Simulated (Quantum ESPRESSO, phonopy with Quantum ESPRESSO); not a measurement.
# Grüneisen parameters and expansion of HfO2 (Fm-3m), part 6 of 8

Which modes of HfO2 drive its thermal expansion?

Quantum ESPRESSO 7.5; DFT PBEsol, scalar-relativistic, plane waves, GBRV ultrasoft pseudopotentials.

So far. Step 5 (Born charges and dielectric tensor): The Born charges sum to zero within 9.3e-4 e; the rest is removed before use. Acoustic frequencies in this log differ from zero by the error of the sum rule, which ph.x does not impose. This version of ph.x has a suspected fault in its gradient-corrected response, so the tensors carry some doubt. Step 6 (A displaced supercell): At this level the gap is 3.77 eV on the k-mesh of the self-consistent run, which can miss the band edges.

**8. Phonons, V/V0 1**

This step: DFT PBEsol, scalar-relativistic, plane waves, GBRV ultrasoft pseudopotentials (phonopy with Quantum ESPRESSO 4.10.0 / 7.5).

It took 5.7 min on 4 threads of Arm Neoverse V1, shared host; 21 min of CPU time.

Numbers from this step:

```
point group                  : m-3m
highest frequency            : 700 cm⁻¹
lowest frequency on the path : -212.8 cm⁻¹
```

Phonopy, LO-TO term from ph.x's tensors. The phonon branches at the labelled points (cm⁻¹):

| point | branch 1 | branch 2 | branch 3 | branch 4 | branch 5 | branch 6 | branch 7 | branch 8 | branch 9 |
| --- | --- | --- | --- | --- | --- | --- | --- | --- | --- |
| Γ | 0 | 0 | 0 | 249 | 249 | 588 | 588 | 588 | 627 |
| X | -213 | 101 | 101 | 258 | 314 | 314 | 570 | 570 | 700 |
| U | 34 | 103 | 148 | 219 | 349 | 360 | 553 | 584 | 670 |
| jump to K | 34 | 103 | 148 | 219 | 349 | 360 | 553 | 584 | 670 |
| Γ | 0 | 0 | 0 | 249 | 249 | 588 | 588 | 588 | 627 |
| L | 92 | 92 | 196 | 413 | 413 | 510 | 523 | 523 | 596 |
| W | 104 | 186 | 188 | 188 | 188 | 476 | 476 | 640 | 640 |
| X | -213 | 101 | 101 | 258 | 314 | 314 | 570 | 570 | 700 |

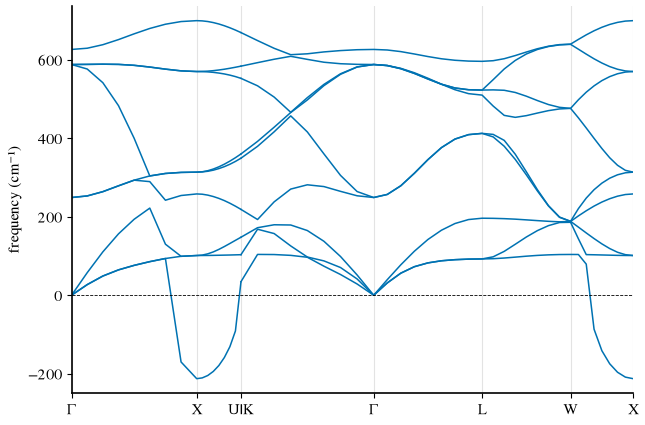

Phonon branches along the path.

The modes has structure finer than the step of the table below, so its rows give means over 100 cm⁻¹, whole bins alone (the curve runs from -217 to 730 cm⁻¹). Peaks (cm⁻¹: height): Hf 98.8: 0.0519, 194.2: 0.0210; O 307.4: 0.0154, 587.5: 0.0295.

Phonopy on the run's constants, 19x19x19 mesh, Gaussian sigma 6.8 cm⁻¹. Modes against wavenumber; means over each step; values in 1/cm⁻¹/cell:

| wavenumber (cm⁻¹) | Hf | O |
| --- | --- | --- |
| -100 | 0 | 4.4e-4 |
| 0 | 2.4e-4 | 2.7e-4 |
| 100 | 0.0183 | 9.5e-4 |
| 200 | 0.0106 | 0.00273 |
| 300 | 4.2e-4 | 0.0116 |
| 400 | 9.1e-5 | 0.0102 |
| 500 | 3.5e-5 | 0.0102 |
| 600 | 2.6e-4 | 0.0200 |

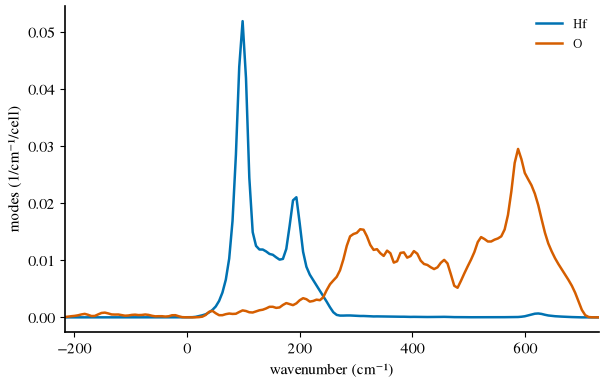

Modes against wavenumber.

No LO-TO term. Modes at Γ, with each element's share of the kinetic energy:

| mode | frequency (cm⁻¹) | symmetry | Hf % | O % |
| --- | --- | --- | --- | --- |
| 1 | 0.0 | T1u | 85 | 15 |
| 2 | 0.0 | T1u | 85 | 15 |
| 3 | 0.0 | T1u | 85 | 15 |
| 4 | 249.1 | T1u | 15 | 85 |
| 5 | 249.1 | T1u | 15 | 85 |
| 6 | 249.1 | T1u | 15 | 85 |
| 7 | 588.2 | T2g | 0 | 100 |
| 8 | 588.2 | T2g | 0 | 100 |
| 9 | 588.2 | T2g | 0 | 100 |

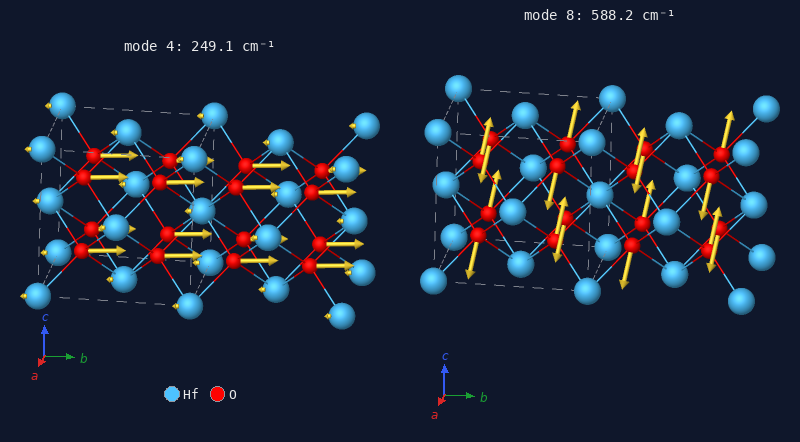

Displacement patterns of modes 4 and 8 at Γ; arrows are exaggerated. 1×2×1 conventional cells are drawn. Some periodic images of atoms are drawn too.

The lowest frequency on the path is -213 cm⁻¹, so the cell is unstable here and gives no valid free energy.

The time given is that of the 2 pw.x runs on displaced cells behind this step.

**9. Ground state at this cell, V/V0 1.015**

A tight ground state at this cell gives the energy of this member; its pressure is the stress at this cutoff, which can carry an offset from the finite basis.

This step: DFT PBEsol, scalar-relativistic, plane waves, GBRV ultrasoft pseudopotentials (Quantum ESPRESSO 7.5).

System of this step: HfO2. Symmetry: Fm-3m, No. 225, cubic system. Conventional cell: a = 5.054 Å, b = 5.054 Å, c = 5.054 Å, α = 90.00°, β = 90.00°, γ = 90.00°. Nearest to Hf lie 8 O at 2.19 Å. Nearest to O lie 4 Hf at 2.19 Å. Farther neighbours and most contacts between anions are not listed.

File scf.in:

```
&control
   calculation = 'scf'
   prefix = 'x'
   outdir = './tmp'
   pseudo_dir = './pseudo'
   tprnfor = .true.
   tstress = .true.
/
&system
   ibrav = 0
   nat = 3
   ntyp = 2
   ecutwfc = 45.0
   ecutrho = 270.0
   occupations = 'fixed'
   nbnd = 14
/
&electrons
   conv_thr = 1.0d-12
   mixing_beta = 0.7
   electron_maxstep = 100
/
ATOMIC_SPECIES
 Hf    178.4900  Hf.upf
 O      15.9990  O.upf
CELL_PARAMETERS angstrom
     0.000000000    2.526988766    2.526988766
     2.526988766    0.000000000    2.526988766
     2.526988766    2.526988766    0.000000000
ATOMIC_POSITIONS crystal
 Hf     0.000000000   0.000000000   0.000000000
 O      0.250000000   0.250000000   0.250000000
 O      0.750000000   0.750000000   0.750000000
K_POINTS automatic
 8 8 8 0 0 0
```

Launch:

```sh
$ OMP_NUM_THREADS=1 mpirun -n 4 pw.x -nk 4 -in scf.in > scf.out
```

Log:

```text
[banner, memory and clock lines left out]
Program PWSCF v.7.5

     Message from routine setup:
     using ibrav=0 with symmetry is DISCOURAGED, use correct ibrav instead

     G-vector sticks info

     bravais-lattice index     =            0
     lattice parameter (alat)  =       6.7533  a.u.
     unit-cell volume          =     217.7893 (a.u.)^3
     number of atoms/cell      =            3
     number of atomic types    =            2
     number of electrons       =        24.00
[...]
atom    3 type  2   force =     0.00000000    0.00000000   -0.00000000

     Total force =     0.000000     Total SCF correction =     0.000000

     Computing stress (Cartesian axis) and pressure

     negative rho (up, down):  1.170E-01 0.000E+00
          total   stress  (Ry/bohr**3)                   (kbar)     P=      -38.83
[...]
0.00000000  -0.00026395   0.00000000            0.00      -38.83        0.00
   0.00000000   0.00000000  -0.00026395            0.00        0.00      -38.83

     XML data file, charge density, pseudopotentials, collected wavefunctions
[key lines of the parts left out:]
!    total energy              =    -223.48114640 Ry
convergence has been achieved in  17 iterations
```

Wall time 6.6 s (4 MPI ranks); 26 s of CPU time.

At this level the gap is 3.74 eV on the k-mesh of the self-consistent run, which can miss the band edges.

**10. Zone-centre response**

In a polar crystal the Born charges and ε∞ give the long-range dipole term that a finite supercell misses. They are those of this k-mesh and were not tested on a denser one; where the gap is small they converge slowly, and the LO modes with them.

File ph.in:

```
phonons
&inputph
   prefix = 'x'
   outdir = './tmp'
   fildyn = 'x.dyn'
   tr2_ph = 1.0d-18
   epsil = .true.
/
0.000000000 0.000000000 0.000000000
```

scf.in is that of step 9.

Launch:

```sh
$ OMP_NUM_THREADS=1 mpirun -n 4 ph.x -nk 4 -in ph.in > ph.out
```

Log:

```text
[banner, memory and clock lines left out]
Program PHONON v.7.5

     ./tmp/x.save/

     IMPORTANT: XC functional enforced from input :
     Exchange-correlation= PBESOL
                           (   1   4  10   8   0   0   0)
     Any further DFT definition will be discarded
     Please, verify this is what you really want

     G-vector sticks info

     negative rho (up, down):  1.170E-01 0.000E+00
     Reading collected, re-writing distributed wavefunctions in ./tmp/

     Number and degeneracy of irreps per q-point
[...]
freq (    1) =      -0.452720 [THz] =     -15.101126 [cm-1]
     freq (    2) =      -0.452720 [THz] =     -15.101126 [cm-1]
     freq (    3) =      -0.452720 [THz] =     -15.101126 [cm-1]
[...]
freq (    8) =      17.229233 [THz] =     574.705367 [cm-1]
     freq (    9) =      17.229233 [THz] =     574.705367 [cm-1]
 **************************************************************************

     Mode symmetry, O_h (m-3m)  point group:

     freq (   1-   3) =        -15.1  [cm-1]   --> T_1u G_15  G_4- I
     freq (   4-   6) =        232.6  [cm-1]   --> T_1u G_15  G_4- I
     freq (   7-   9) =        574.7  [cm-1]   --> T_2g G_25' G_5+ R
```

The job ended after 1.9 min (4 MPI ranks).

ε∞:

```
5.27 0.00 0.00
0.00 5.27 0.00
0.00 0.00 5.27
```

The Born charges sum to zero within 9.3e-4 e; the rest is removed before use. Acoustic frequencies in this log differ from zero by the error of the sum rule, which ph.x does not impose. This version of ph.x has a suspected fault in its gradient-corrected response, so the tensors carry some doubt.

**11. Forces on a displaced cell**

One atom (for the harmonic constants) or a pair of atoms (for the cubic ones) is moved by a few hundredths of an ångström; the forces on all atoms give a column of force constants. The threshold is tight because the forces are small.

System of this step: HfO2. Symmetry: Imm2, No. 44, orthorhombic system. Conventional cell: a = 7.147 Å, b = 10.108 Å, c = 7.147 Å, α = 90.00°, β = 90.00°, γ = 90.00°. Hf has 8 O at 2.17 to 2.20 Å nearest. Hf has 8 O at 2.19 Å nearest. Nearest to Hf lie 8 O at 2.19 Å. O has 4 Hf at 2.17 to 2.19 Å nearest. Farther neighbours and most contacts between anions are not listed.

File disp-00001.in:

```
&control
   calculation = 'scf'
   prefix = 'x'
   outdir = './tmp'
   pseudo_dir = './pseudo'
   tprnfor = .true.
   disk_io = 'none'
/
&system
   ibrav = 0
   nat = 24
   ntyp = 2
   ecutwfc = 45.0
   ecutrho = 270.0
   occupations = 'fixed'
   nbnd = 98
/
&electrons
   conv_thr = 1.0d-11
   mixing_beta = 0.7
   electron_maxstep = 100
/
ATOMIC_SPECIES
 Hf    178.4900  Hf.upf
 O      15.9990  O.upf
CELL_PARAMETERS angstrom
     0.000000000    5.053977533    5.053977533
     5.053977533    0.000000000    5.053977533
     5.053977533    5.053977533    0.000000000
ATOMIC_POSITIONS crystal
 Hf     0.002798219   0.000000000   0.000000000
 Hf     0.500000000   0.000000000   0.000000000
 Hf     0.000000000   0.500000000   0.000000000
 Hf     0.500000000   0.500000000   0.000000000
 Hf     0.000000000   0.000000000   0.500000000
 Hf     0.500000000   0.000000000   0.500000000
 Hf     0.000000000   0.500000000   0.500000000
 Hf     0.500000000   0.500000000   0.500000000
 O      0.125000000   0.125000000   0.125000000
 O      0.625000000   0.125000000   0.125000000
 O      0.125000000   0.625000000   0.125000000
 O      0.625000000   0.625000000   0.125000000
 O      0.125000000   0.125000000   0.625000000
 O      0.625000000   0.125000000   0.625000000
 O      0.125000000   0.625000000   0.625000000
 O      0.625000000   0.625000000   0.625000000
 O      0.375000000   0.375000000   0.375000000
 O      0.875000000   0.375000000   0.375000000
 O      0.375000000   0.875000000   0.375000000
 O      0.875000000   0.875000000   0.375000000
 O      0.375000000   0.375000000   0.875000000
 O      0.875000000   0.375000000   0.875000000
 O      0.375000000   0.875000000   0.875000000
 O      0.875000000   0.875000000   0.875000000
K_POINTS automatic
 3 3 3 0 0 0
```

Launch:

```sh
$ OMP_NUM_THREADS=1 mpirun -n 2 pw.x -nk 2 -in disp-00001.in > disp-00001.out
```

Log:

```text
[banner, memory and clock lines left out]
Program PWSCF v.7.5

     Message from routine setup:
     using ibrav=0 with symmetry is DISCOURAGED, use correct ibrav instead

     G-vector sticks info

     bravais-lattice index     =            0
     lattice parameter (alat)  =      13.5066  a.u.
     unit-cell volume          =    1742.3144 (a.u.)^3
     number of atoms/cell      =           24
     number of atomic types    =            2
     number of electrons       =       192.00
[...]
atom    1 type  1   force =     0.00000000   -0.00796904   -0.00796904
     atom    2 type  1   force =    -0.00000000    0.00494015    0.00494015
     atom    3 type  1   force =     0.00240649   -0.00246291    0.00253292
[...]
atom   23 type  2   force =     0.00041744    0.00046068    0.00046068
     atom   24 type  2   force =    -0.00058510    0.00026808    0.00026808

     Total force =     0.016155     Total SCF correction =     0.000009
     Message from routine punch:
     Nothing written, as per user request (disk_io='none')
[key lines of the parts left out:]
!    total energy              =   -1787.84891971 Ry
convergence has been achieved in  18 iterations
```

The job ended after 4.7 min (2 MPI ranks; 9.5 min of CPU time).

**12. Phonons, V/V0 1.015**

This step: DFT PBEsol, scalar-relativistic, plane waves, GBRV ultrasoft pseudopotentials (phonopy with Quantum ESPRESSO 4.10.0 / 7.5).

The job ended after 5.8 min (4 threads; 21 min of CPU time).

The lowest frequency on the path is -223 cm⁻¹, so the cell is unstable here and gives no valid free energy. The highest zone-centre mode (no LO–TO term) moved by -2.3 % for a volume change of +1.5 %.

The time given is that of the 2 pw.x runs on displaced cells behind this step.

**13. Self-consistent run, V/V0 0.985**

A tight ground state at this cell gives the energy of this member; its pressure is the stress at this cutoff, which can carry an offset from the finite basis.

This step: DFT PBEsol, scalar-relativistic, plane waves, GBRV ultrasoft pseudopotentials (Quantum ESPRESSO 7.5).

System of this step: HfO2. Symmetry: Fm-3m, No. 225, cubic system. The conventional cell has a = 5.004 Å, b = 5.004 Å, c = 5.004 Å, α = 90.00°, β = 90.00°, γ = 90.00°. Hf has 8 O at 2.17 Å nearest. Nearest to O lie 4 Hf at 2.17 Å. Farther neighbours and most contacts between anions are not listed.

scf.in: that of step 10 with these lines changed.

```diff
@@ -26,5 +26,5 @@
 CELL_PARAMETERS angstrom
-     0.000000000    2.526988766    2.526988766
-     2.526988766    0.000000000    2.526988766
-     2.526988766    2.526988766    0.000000000
+     0.000000000    2.501842931    2.501842931
+     2.501842931    0.000000000    2.501842931
+     2.501842931    2.501842931    0.000000000
 ATOMIC_POSITIONS crystal
```

Launch:

```sh
$ OMP_NUM_THREADS=1 mpirun -n 4 pw.x -nk 4 -in scf.in > scf.out
```

Log:

```text
[banner, memory and clock lines left out]
Program PWSCF v.7.5

     Message from routine setup:
     using ibrav=0 with symmetry is DISCOURAGED, use correct ibrav instead

     G-vector sticks info

     bravais-lattice index     =            0
     lattice parameter (alat)  =       6.6861  a.u.
     unit-cell volume          =     211.3522 (a.u.)^3
     number of atoms/cell      =            3
     number of atomic types    =            2
     number of electrons       =        24.00
[...]
atom    3 type  2   force =     0.00000000   -0.00000000   -0.00000000

     Total force =     0.000000     Total SCF correction =     0.000000

     Computing stress (Cartesian axis) and pressure

     negative rho (up, down):  1.169E-01 0.000E+00
          total   stress  (Ry/bohr**3)                   (kbar)     P=       42.59
[...]
-0.00000000   0.00028952  -0.00000000           -0.00       42.59       -0.00
  -0.00000000  -0.00000000   0.00028952           -0.00       -0.00       42.59

     XML data file, charge density, pseudopotentials, collected wavefunctions
[key lines of the parts left out:]
!    total energy              =    -223.48096330 Ry
convergence has been achieved in  18 iterations
```

Run time: 6.8 s. Hardware: 4 MPI ranks; 27 s of CPU time.

The run ends at a pressure of 4.26 GPa.

**14. Born charges and dielectric tensor**

In a polar crystal the Born charges and ε∞ give the long-range dipole term that a finite supercell misses. They are those of this k-mesh and were not tested on a denser one; where the gap is small they converge slowly, and the LO modes with them.

ph.in is that of step 10.

scf.in is that of step 13.

Launch:

```sh
$ OMP_NUM_THREADS=1 mpirun -n 4 ph.x -nk 4 -in ph.in > ph.out
```

Log:

```text
[banner, memory and clock lines left out]
Program PHONON v.7.5

     ./tmp/x.save/

     IMPORTANT: XC functional enforced from input :
     Exchange-correlation= PBESOL
                           (   1   4  10   8   0   0   0)
     Any further DFT definition will be discarded
     Please, verify this is what you really want

     G-vector sticks info

     negative rho (up, down):  1.169E-01 0.000E+00
     Reading collected, re-writing distributed wavefunctions in ./tmp/

     Number and degeneracy of irreps per q-point
[...]
freq (    1) =      -0.439903 [THz] =     -14.673598 [cm-1]
     freq (    2) =      -0.439903 [THz] =     -14.673598 [cm-1]
     freq (    3) =      -0.439903 [THz] =     -14.673598 [cm-1]
[...]
freq (    8) =      18.040855 [THz] =     601.778141 [cm-1]
     freq (    9) =      18.040855 [THz] =     601.778141 [cm-1]
 **************************************************************************

     Mode symmetry, O_h (m-3m)  point group:

     freq (   1-   3) =        -14.7  [cm-1]   --> T_1u G_15  G_4- I
     freq (   4-   6) =        264.1  [cm-1]   --> T_1u G_15  G_4- I
     freq (   7-   9) =        601.8  [cm-1]   --> T_2g G_25' G_5+ R
```

The job ended after 1.8 min (4 MPI ranks; 7.3 min of CPU time).

The Born charges sum to zero within 9.1e-4 e; the rest is removed before use. Acoustic frequencies in this log differ from zero by the error of the sum rule, which ph.x does not impose. This version of ph.x has a suspected fault in its gradient-corrected response, so the tensors carry some doubt.

**15. A displaced supercell**

One atom (for the harmonic constants) or a pair of atoms (for the cubic ones) is moved by a few hundredths of an ångström; the forces on all atoms give a column of force constants. The threshold is tight because the forces are small.

System of this step: HfO2. Symmetry: Imm2, No. 44, orthorhombic system. Conventional cell: a = 7.076 Å, b = 10.007 Å, c = 7.076 Å, α = 90.00°, β = 90.00°, γ = 90.00°. Nearest to Hf lie 8 O at 2.15 to 2.18 Å. Nearest to Hf lie 8 O at 2.17 Å. Nearest to O lie 4 Hf at 2.15 to 2.17 Å. Farther neighbours and most contacts between anions are not listed.

disp-00001.in: that of step 11 with these lines changed.

```diff
@@ -26,7 +26,7 @@
 CELL_PARAMETERS angstrom
-     0.000000000    5.053977533    5.053977533
-     5.053977533    0.000000000    5.053977533
-     5.053977533    5.053977533    0.000000000
+     0.000000000    5.003685863    5.003685863
+     5.003685863    0.000000000    5.003685863
+     5.003685863    5.003685863    0.000000000
 ATOMIC_POSITIONS crystal
- Hf     0.002798219   0.000000000   0.000000000
+ Hf     0.002826344   0.000000000   0.000000000
  Hf     0.500000000   0.000000000   0.000000000
```

Launch:

```sh
$ OMP_NUM_THREADS=1 mpirun -n 2 pw.x -nk 2 -in disp-00001.in > disp-00001.out
```

Log:

```text
[banner, memory and clock lines left out]
Program PWSCF v.7.5

     Message from routine setup:
     using ibrav=0 with symmetry is DISCOURAGED, use correct ibrav instead

     G-vector sticks info

     bravais-lattice index     =            0
     lattice parameter (alat)  =      13.3722  a.u.
     unit-cell volume          =    1690.8174 (a.u.)^3
     number of atoms/cell      =           24
     number of atomic types    =            2
     number of electrons       =       192.00
[...]
atom    1 type  1   force =    -0.00000000   -0.00908466   -0.00908466
     atom    2 type  1   force =    -0.00000000    0.00514667    0.00514667
     atom    3 type  1   force =     0.00251188   -0.00253886    0.00263417
[...]
atom   23 type  2   force =     0.00013809    0.00072091    0.00072091
     atom   24 type  2   force =    -0.00033033    0.00050848    0.00050848

     Total force =     0.017609     Total SCF correction =     0.000003
     Message from routine punch:
     Nothing written, as per user request (disk_io='none')
[key lines of the parts left out:]
!    total energy              =   -1787.84751794 Ry
convergence has been achieved in  19 iterations
```

Run time: 4.7 min. Hardware: 2 MPI ranks; 9.5 min of CPU time.

**16. Phonons, V/V0 0.985**

This step: DFT PBEsol, scalar-relativistic, plane waves, GBRV ultrasoft pseudopotentials (phonopy with Quantum ESPRESSO 4.10.0 / 7.5).

Wall time 5.6 min (4 threads); 21 min of CPU time.

Phonopy, LO-TO term from ph.x's tensors. The phonon branches at the labelled points (cm⁻¹):

| point | branch 1 | branch 2 | branch 3 | branch 4 | branch 5 | branch 6 | branch 7 | branch 8 | branch 9 |
| --- | --- | --- | --- | --- | --- | --- | --- | --- | --- |
| Γ | 0 | 0 | 0 | 265 | 265 | 602 | 602 | 602 | 638 |
| X | -202 | 107 | 107 | 263 | 328 | 328 | 583 | 583 | 713 |
| U | 84 | 109 | 154 | 224 | 363 | 373 | 566 | 596 | 683 |
| jump to K | 84 | 109 | 154 | 224 | 363 | 373 | 566 | 596 | 683 |
| Γ | 0 | 0 | 0 | 265 | 265 | 602 | 602 | 602 | 638 |
| L | 97 | 97 | 205 | 426 | 426 | 520 | 536 | 536 | 608 |
| W | 111 | 193 | 193 | 204 | 206 | 489 | 489 | 652 | 653 |
| X | -202 | 107 | 107 | 263 | 328 | 328 | 583 | 583 | 713 |

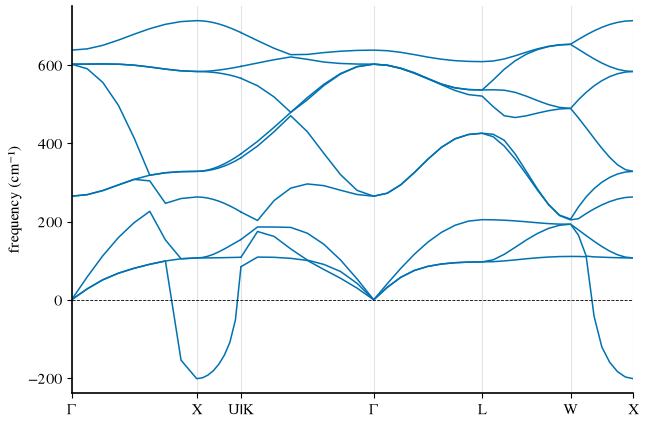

Phonon branches along the path.

The lowest frequency on the path is -202 cm⁻¹, so the cell is unstable here and gives no valid free energy. The highest zone-centre mode (no LO–TO term) moved by +2.3 % for a volume change of -1.5 %.

The time given is that of the 2 pw.x runs on displaced cells behind this step.

(Part 6 of 8 ends here.)

[Logs are printed without paths, hosts, clocks, repeated set-up lines and the standing remarks that a program may print on its own settings, such as how far it seeks lower states.]

[Hosts, paths, dates, database ids (printed as entryN), source tags and the programs' standing remarks are cut or masked in the printed files.]

[A step with changed settings may run another functional than the one named; its input shows which.]

[Of the runs on displaced cells, only some may be shown.]
